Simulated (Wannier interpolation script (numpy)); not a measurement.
# Spin Hall conductivity of IrPt by two programs

IrPt in the trigonal space group R3̄m; a = 2.785 Å and c = 13.499 Å. The same cell went through two programs with PBE and spin–orbit coupling: the unnamed code with norm-conserving potentials and a cutoff of 910 eV, Quantum ESPRESSO with norm-conserving potentials and 966 eV. Both sets of Wannier functions (6 × 6 × 6 k-points) were summed by one script, so the plot compares the states and their Wannier functions, not the sum. The component σ^z_xy gives the flow along x of spin along z when the field points along y; the unit is (ħ/e) S/cm, and numbers given in ħ/2e are twice as large. Here x lies along a and z along c.

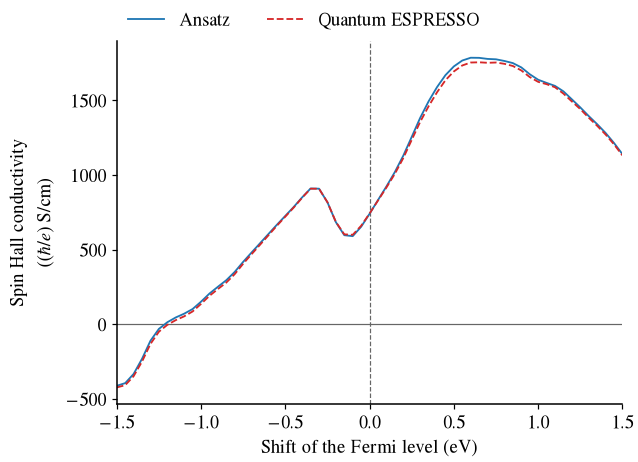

At the Fermi level the spin Hall conductivity σ^z_xy is 741 with the unnamed code and 743 (ħ/e) S/cm with Quantum ESPRESSO. Over the range shown the curves lie at most 35 (ħ/e) S/cm apart, at +0.40 eV, or 2 % of the largest value. The sum holds the intrinsic contribution only, without scattering. The structure is taken as given: this run doesn't tell whether it is the form that the compound takes at room conditions.

Unless a measurement is named, the values are calculated.

Wall times in the study that this comes from, which may hold more runs than are used here (PBE, spin-orbit, IrPt, 2 atoms), on shared hosts:

| program | run | k-mesh | cutoff | hardware | wall time |
| --- | --- | --- | --- | --- | --- |
| Wannier interpolation script | sums over meshes up to 54×54×54 | 6×6×6 | 910 eV | 2 threads of Arm Neoverse N1 | 3.1 min |
| Quantum ESPRESSO's pw.x | SCF | 9×9×9 | 966 eV | 2 MPI ranks of Arm Neoverse N1 | 16 min |
| Quantum ESPRESSO's pw.x | states at fixed density | 6×6×6 | 966 eV | 2 MPI ranks of Arm Neoverse N1 | 64 min |
| Wannier interpolation script | sums over meshes up to 54×54×54 | 6×6×6 | 966 eV | 2 threads of Arm Neoverse N1 | 1.9 min |

Each time is that of one step. Some steps read the files of earlier runs, which need not all be listed here.
